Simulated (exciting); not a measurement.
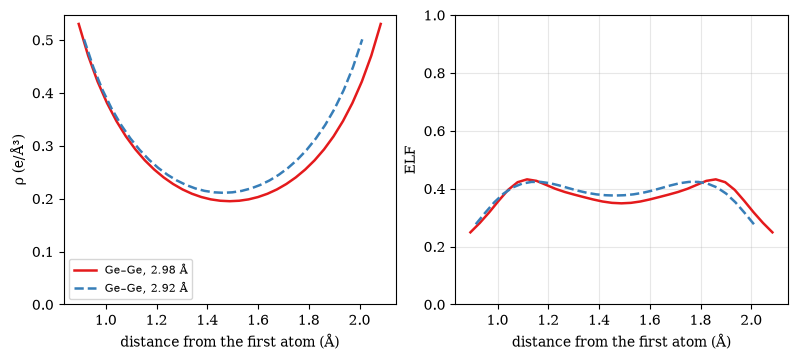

Figure 1: Ge. Total electron density and ELF along straight lines between neighbouring atoms. The curves leave out the atomic cores.

Space group Cmcm; a structure from a database of computed crystals, not necessarily the ambient phase.

The calculation used Kohn-Sham DFT of a periodic cell, PBEsol, all-electron LAPW+lo, shipped species files (exciting).

The calculation's input:

```
<input>
  <title>Ge</title>
  <structure speciespath="./" tshift="false">
    <crystal scale="1">
      <basevect>2.812012487198 -4.903252741312 0.000000000000</basevect>
      <basevect>2.812012487198 4.903252741312 0.000000000000</basevect>
      <basevect>0.000000000000 0.000000000000 8.933861271034</basevect>
    </crystal>
    <species speciesfile="Ge.xml" rmt="2">
      <atom coord="0.333446630000 0.666553370000 0.250000000000"/>
      <atom coord="0.666553370000 0.333446630000 0.750000000000"/>
    </species>
  </structure>
  <groundstate do="fromscratch" ngridk="10 10 6" rgkmax="9" gmaxvr="14" lmaxapw="10" lmaxmat="10" lmaxvr="8" xctype="GGA_PBE_SOL" stype="Fermi Dirac" swidth="0.00183747" nempty="10" ValenceRelativity="iora*" epsengy="1e-05" epspot="1e-05" maxscl="60" tforce="true" outputlevel="normal"/>
  <properties>
    <chargedensityplot>
      <plot3d>
        <box grid="15 15 24">
          <origin coord="0 0 0"/>
          <point coord="1 0 0"/>
          <point coord="0 1 0"/>
          <point coord="0 0 1"/>
        </box>
      </plot3d>
    </chargedensityplot>
    <elfplot>
      <plot3d>
        <box grid="15 15 24">
          <origin coord="0 0 0"/>
          <point coord="1 0 0"/>
          <point coord="0 1 0"/>
          <point coord="0 0 1"/>
        </box>
      </plot3d>
    </elfplot>
    <exccplot>
      <plot3d>
        <box grid="15 15 24">
          <origin coord="0 0 0"/>
          <point coord="1 0 0"/>
          <point coord="0 1 0"/>
          <point coord="0 0 1"/>
        </box>
      </plot3d>
    </exccplot>
  </properties>
</input>
```

Command:

```sh
OMP_NUM_THREADS=1 exciting_smp
```

Below, planes, directions and counts refer to the conventional cell (a = 2.98 Å, b = 5.19 Å, c = 4.73 Å, α = 90.00°, β = 90.00°, γ = 90.00°).

Question: Compare the contacts.

Answer: Ge–Ge (2.98 Å): ρ at the midpoint is about 0.2 e/Å³; the ELF is about 0.35 at the midpoint.
Ge–Ge (2.92 Å): the density is about 0.21 e/Å³ at the midpoint; the ELF is about 0.40 at the midpoint.

Cost: the PBEsol single point behind this (2 atoms in its input) took 8.6 min of wall time on one thread of Arm Neoverse V1. The host was shared with other jobs.
